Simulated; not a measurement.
# Relaxation around a Br vacancy in LiBr

A Br vacancy in LiBr, a crystal with space group Fm3̄m: neutral, in a supercell of 127 atoms whose total spin moment was set to 1 μB. The atoms were relaxed with PBE.

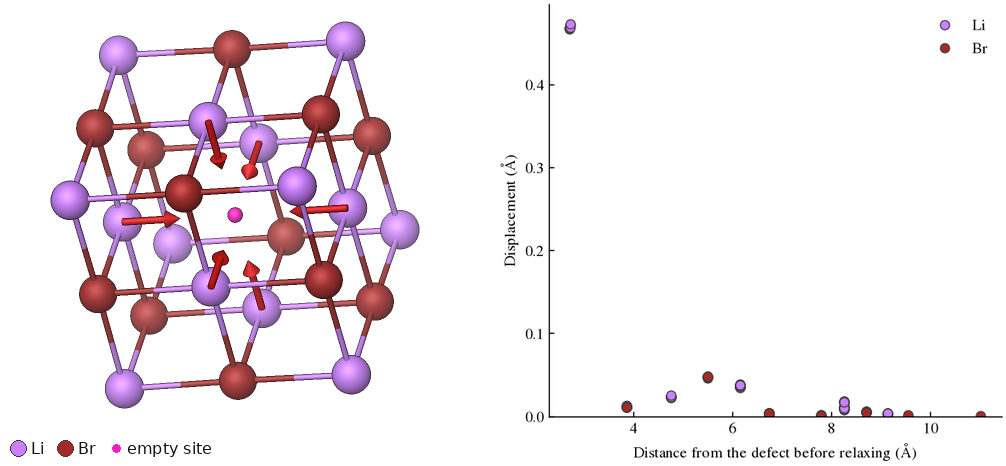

Left: the surroundings of the defect before relaxing, with arrows 3 times as long as the displacements. Right: how far each atom moves.

The nearest neighbours of the empty site are six Li. Their distance from it shrinks from 2.72 to 2.25 Å on average. The largest displacement is 0.47 Å; beyond 7.8 Å, half the shortest distance between a defect and its periodic image, no atom moves by more than 0.02 Å.

Measured cost: 4.2 min on 4 threads of Intel Xeon Platinum 8488C (Sapphire Rapids), shared host (relaxation of atoms, from a saved state, PBE, spin-polarised, Li64Br63, 127 atoms, k-mesh 1×1×1, cutoff 420 eV). The earlier runs whose files it reads are not counted.
